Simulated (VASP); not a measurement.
# Gap, carriers and strain in ZnS, part 3 of 3

The runs below take ZnS at its given cell and follow the band edges through several levels. The start is a cell from a database of measured crystal structures.

VASP 6.6.1, plane waves and PAW; the level of theory is named at each step.

So far. Step 12 (Bands of the strained cell, strain hydrostatic 0.5 %): The run ends at a pressure of -3.08 GPa. Step 14 (Bands of the strained cell, strain along x -0.5 %): The run ends at a pressure of -1.70 GPa.

The database entry behind the starting cell differs from later determinations by our own check (about 0.1 % short), so it need not match the best structure at ambient conditions.

### Step 18. Orbitals for bands with HSE06

This step: PBE; plane waves and PAW (Zn, S) (VASP 6.6.1).

The hybrid starts from PBE orbitals, which saves many expensive cycles.

Contents of INCAR:

```
SYSTEM = ZnS
PREC = Accurate
ENCUT = 400
EDIFF = 1E-05
NELM = 100
ISMEAR = 0
SIGMA = 0.02
LREAL = .FALSE.
ALGO = Normal
GGA = PE
NBANDS = 15
LORBIT = 11
LWAVE = .TRUE.
LCHARG = .FALSE.
KPAR = 4
```

Contents of POSCAR:

```
ZnS
1.0
    0.0000000000      2.7020000000      2.7020000000
    2.7020000000      0.0000000000      2.7020000000
    2.7020000000      2.7020000000      0.0000000000
Zn S
1 1
Direct
    0.7500000000      0.7500000000      0.7500000000
    0.0000000000      0.0000000000      0.0000000000
```

Contents of KPOINTS:

```
Automatic mesh
0
Gamma
6 6 6
0 0 0
```

Potentials, in the order of the species: Zn and S (PBE family, release 64).

Launch:

```bash
$ mpirun -np 4 vasp_std
```

Run time: 4 s. Hardware: 4 MPI ranks of Intel Xeon Platinum 8259CL at 2.50GHz (Skylake/Cascade Lake), shared host; peak memory 0.56 GiB; 14 s of CPU time.

Numbers from this step:

| Property | Result |
| --- | --- |
| SCF cycles | 11 |
| bands | 15 |
| irreducible k-points | 16 |
| symmetry operations | 24 |
| free energy (TOTEN) | -6.841 eV |
| Fermi energy | 2.23 eV |
| pressure | 1.528 GPa |
| gap on the k-mesh | 2.111 eV |
| least direct gap on the k-mesh | 2.111 eV |

At this level the gap is 2.11 eV on the k-mesh of the self-consistent run, which can miss the band edges.

### Step 19. Bands with HSE06

This step: HSE06; plane waves and PAW (Zn, S) (VASP 6.6.1).

A quarter of screened exact exchange corrects much of the semilocal gap error; its cost forces a coarser mesh.

Contents of INCAR:

```
SYSTEM = ZnS
PREC = Accurate
ENCUT = 400
EDIFF = 1E-06
NELM = 100
ISMEAR = 0
SIGMA = 0.02
LREAL = .FALSE.
ALGO = Normal
LHFCALC = .TRUE.
AEXX = 0.25
GGA = PE
HFSCREEN = 0.2
LASPH = .TRUE.
NBANDS = 15
PRECFOCK = Fast
LORBIT = 11
LWAVE = .FALSE.
LCHARG = .FALSE.
KPAR = 4
ISIF = 2
```

POSCAR is that of step 18.

KPOINTS is that of step 18.

Contents of KPOINTS_OPT:

```
Line mode
8
Line-mode
Reciprocal
  0.00000000   0.00000000   0.00000000 GAMMA
  0.50000000   0.00000000   0.50000000 X

  0.50000000   0.00000000   0.50000000 X
  0.50000000   0.25000000   0.75000000 W

  0.50000000   0.25000000   0.75000000 W
  0.37500000   0.37500000   0.75000000 K

  0.37500000   0.37500000   0.75000000 K
  0.00000000   0.00000000   0.00000000 GAMMA

  0.00000000   0.00000000   0.00000000 GAMMA
  0.50000000   0.50000000   0.50000000 L

  0.50000000   0.50000000   0.50000000 L
  0.62500000   0.25000000   0.62500000 U

  0.62500000   0.25000000   0.62500000 U
  0.50000000   0.25000000   0.75000000 W

  0.50000000   0.25000000   0.75000000 W
  0.50000000   0.50000000   0.50000000 L

  0.50000000   0.50000000   0.50000000 L
  0.37500000   0.37500000   0.75000000 K

  0.62500000   0.25000000   0.62500000 U
  0.50000000   0.00000000   0.50000000 X
```

The run starts from files that an earlier step left in the folder.

Launch:

```bash
$ mpirun -np 4 vasp_std
```

Wall time 16 min (4 MPI ranks); peak memory 1.1 GiB; 63 min of CPU time.

Numbers from this step:

```yaml
scf_cycles: 10
free_energy_toten: -8.389 eV
fermi_energy: 1.498 eV
pressure: 0.6011 GPa
least_gap_on_mesh_and_path: 3.343 eV
least_direct_gap_on_mesh_and_path: 3.343 eV
```

The electronic bands at the labelled points (eV, zero at the valence-band top; v1 is the highest filled band, c1 the lowest empty one):

```
    point     v4     v3     v2     v1    c1    c2     c3     c4
        Γ  -7.40   0.00   0.00   0.00  3.34  7.70   7.70   7.70
        X  -7.13  -4.99  -2.35  -2.35  4.39  5.28  12.57  13.72
        W  -6.96  -4.83  -2.98  -2.87  6.80  7.56   9.25   9.44
        K  -7.01  -4.90  -3.35  -1.92  5.24  7.30  10.78  11.30
        Γ  -7.40   0.00   0.00   0.00  3.34  7.70   7.70   7.70
        L  -7.17  -5.61  -0.92  -0.92  4.56  8.20   8.20  10.23
        U  -7.01  -4.90  -3.35  -1.92  5.24  7.30  10.78  11.30
        W  -6.96  -4.83  -2.98  -2.87  6.80  7.56   9.25   9.44
        L  -7.17  -5.61  -0.92  -0.92  4.56  8.20   8.20  10.23
        K  -7.01  -4.90  -3.35  -1.92  5.24  7.30  10.78  11.30
jump to U  -7.01  -4.90  -3.35  -1.92  5.24  7.30  10.78  11.30
        X  -7.13  -4.99  -2.35  -2.35  4.39  5.28  12.57  13.72
```

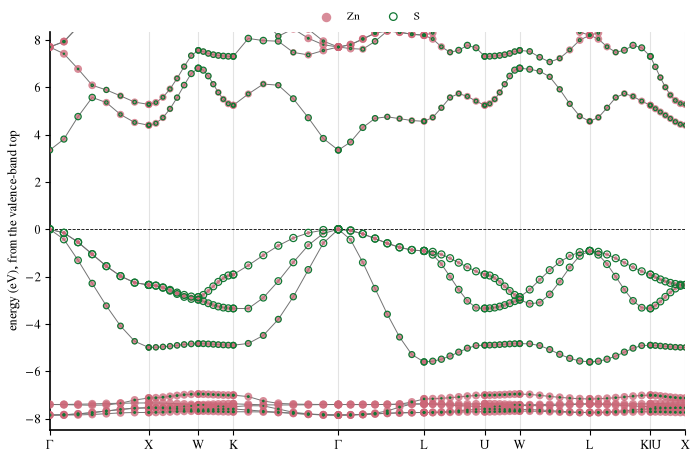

Electronic bands along the path; dots are coloured as in the legend, and their area grows with the weight.

The path shows a direct gap of 3.34 eV (valence top at Γ, conduction bottom at Γ).

### Step 20. Outcome

```json
{
  "gap, PBEsol": "1.98 eV",
  "gap with spin-orbit coupling": "1.96 eV",
  "gap, HSE06 without spin-orbit coupling": "3.34 eV",
  "electron masses, over edge bands and x, y, z, with spin-orbit coupling": "0.16 to 0.16 electron masses",
  "hole masses, over edge bands and x, y, z, with spin-orbit coupling": "0.24 to 0.68 electron masses",
  "mean electronic dielectric constant": "6.08"
}
```

In this F-43m structure, which need not be the stable phase, the PBEsol gap is 1.98 eV and direct. Spin-orbit coupling changes the gap by -0.02 eV. HSE06, on a coarser mesh, gives 3.34 eV, 1.37 eV more. The two step lengths give masses within 10 % of each other, so the edges are near parabolic along x, y and z; other directions were not tested. The strain series leaves spin-orbit coupling out, which changes how the degenerate top splits under uniaxial strain, so those slopes would differ with it. Stretching all axes by 0.5 % moves the gap by -64 meV. Where a small direct gap sets a mass, a semilocal functional that makes the gap too small makes the mass too light; phonons, excitons and temperature are left out.

Calculation against experiment:

```
                  quantity  measured           PBEsol  PBEsol, spin-orbit coupling            HSE06
band gap (direct gap) (eV)      3.85  1.98 (-1.87 eV)              1.96 (-1.89 eV)  3.34 (-0.51 eV)
```

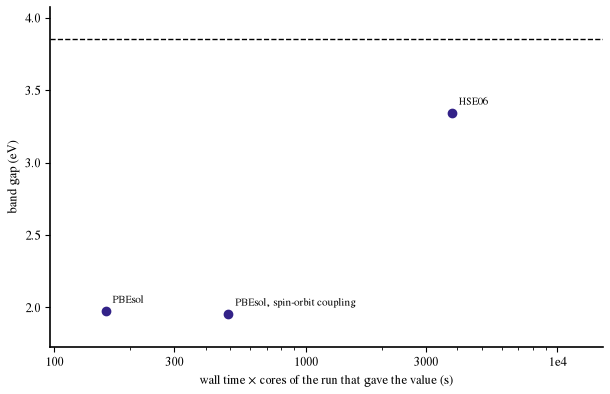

The band gap by level, against the cost of each run; the dashed line is the measured value.

Measured values from arxiv:0911.5022 (2009).

How well it matches: For the band gap, of the levels listed nearest comes HSE06 (-0.51 eV, fair agreement) and farthest PBEsol, spin-orbit coupling (-1.89 eV, a clear miss). Zero-point and thermal motion shift the measured gap.

[Lines on the potential files, build, host, timing and source positions are cut from VASP's logs without a mark.]

[Logs are printed without paths, hosts, clocks, repeated set-up lines and the standing remarks that a program may print on its own settings, such as how far it seeks lower states.]

[Hosts, paths, dates, database ids (printed as entryN), source tags and the programs' standing remarks are cut or masked in the printed files.]

[In band tables of VASP the shares of atoms and orbitals are scaled to a sum of 1 inside the atoms' spheres.]
